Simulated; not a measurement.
## Single-point calculation of GeH$_{5}$Br

GeH$_{5}$Br, computed with RHF-CCSD(T), frozen core/def2-TZVPPD.

The geometry: rigid move from PBE0-D4/def2-TZVP.

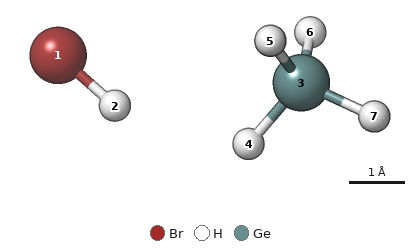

Figure 1. The structure (ball-and-stick view, seen at a tilt; atoms are numbered from 1 in the order of the input). Sticks mark near contacts. Bond lengths as drawn: Br–H 1.42 Å and Ge–H 1.53 to 1.54 Å.

**Input file**
```yaml
crystal:
  periodic: [false, false, false]
  atoms:
    - {symbol: Br, position_ang: [-0.931921, -0.225803, -3.027395]}
    - {symbol: H, position_ang: [0.139065, -0.154920, -2.092994]}
    - {symbol: Ge, position_ang: [0.227339, 0.113836, 1.531361]}
    - {symbol: H, position_ang: [1.202559, 0.031505, 0.341583]}
    - {symbol: H, position_ang: [-0.645411, -1.145774, 1.544206]}
    - {symbol: H, position_ang: [-0.648687, 1.360615, 1.368358]}
    - {symbol: H, position_ang: [1.042937, 0.205672, 2.826240]}
basis:
  gaussian: {orbitals: "def2-TZVPPD.json"}
correlation: {method: ccsd_t}
```

Command:
```bash
dft run in.yaml --threads 4 --pin off --events-out ev --progress --plain --max-ram 9574MiB
```

**Output**
```
Functional definition: HF
  name "HF"
  cite "Fock, Z. Phys. 61, 126 (1930) doi:10.1007/BF01340294"
  parent pbe
  exchange = exact_x
  correlation = 0
1138 factors; integrals over basis functions are off by at most 9.3e-4 eV
mean field evaluation 1: about -126550.4972 eV, gradient 1.4e1 eV
mean field evaluation 2: about -126550.5419 eV, gradient 1.4e1 eV
mean field evaluation 4: about -126551.4780 eV, gradient 2.3e0 eV
mean field evaluation 8: about -126551.4953 eV, gradient 1.6e-1 eV
mean field evaluation 16: about -126551.3273 eV, gradient 5.8e0 eV
mean field -126551.49545277 eV, -4650.6816782049 hartree, gradient 3.0e-6 eV, S^2 0.000000; 0 other end points of the search recorded, 0 dependent functions left out
18 core orbitals not correlated: weight in the atoms' cores, before any rotation towards them, 1.000 or more for the frozen orbitals, at most 0.000 for the correlated occupied ones
reference -126551.49545277 eV, -4650.6816782049 hartree; 18, 18 occupied and 160, 160 virtual orbitals, 1138 factors
second order -15.57999529 eV of doubles, -0.00000000 eV of singles
cycle   1  -15.83464583 eV  change   -2.5e-1 eV  update   8.6e-2
cycle   2  -16.35392939 eV  change   -5.2e-1 eV  update   2.5e-2
cycle   3  -16.38872509 eV  change   -3.5e-2 eV  update   1.0e-2
cycle   4  -16.38230213 eV  change    6.4e-3 eV  update   2.6e-3
cycle   5  -16.38279447 eV  change   -4.9e-4 eV  update   7.0e-4
cycle   6  -16.38240915 eV  change    3.9e-4 eV  update   2.0e-4
cycle   7  -16.38237928 eV  change    3.0e-5 eV  update   4.8e-5
cycle   8  -16.38239669 eV  change   -1.7e-5 eV  update   1.3e-5
```

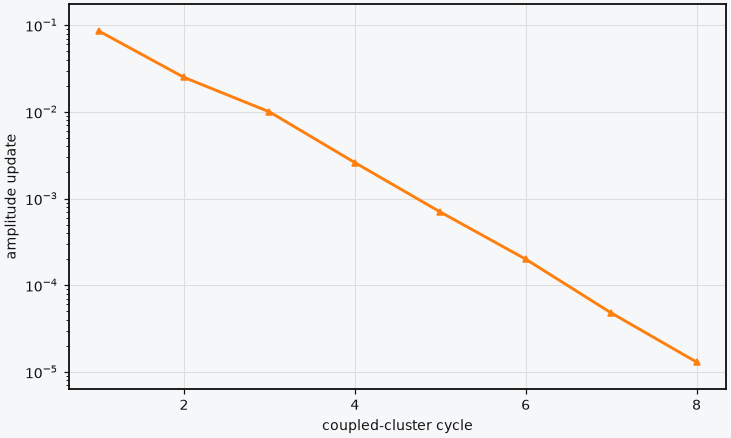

Figure 2. Convergence of the coupled-cluster equations: amplitude update against the coupled-cluster cycle. The residual falls at every step.

```
perturbative correction -0.48521458 eV, -0.0178313069 hartree
Total energy: -126568.36306404 eV, -4651.3015514857 hartree
```

**Results in brief**

| quantity | value |
| --- | --- |
| outcome | converged |
| total energy | −126568.3631 eV |
| mean-field energy | −126551.4955 eV |
| CCSD correlation | −16.3824 eV |
| (T) correction | −0.4852 eV |
| T1 diagnostic | 0.009 |
| SCF solution under orbital rotations | stable |
| hardware | 4 threads of Intel Xeon, 31 GiB of memory available, shared host |
| wall time | 17 s (CPU time 63 s) |
| peak memory | 2.4 GiB |
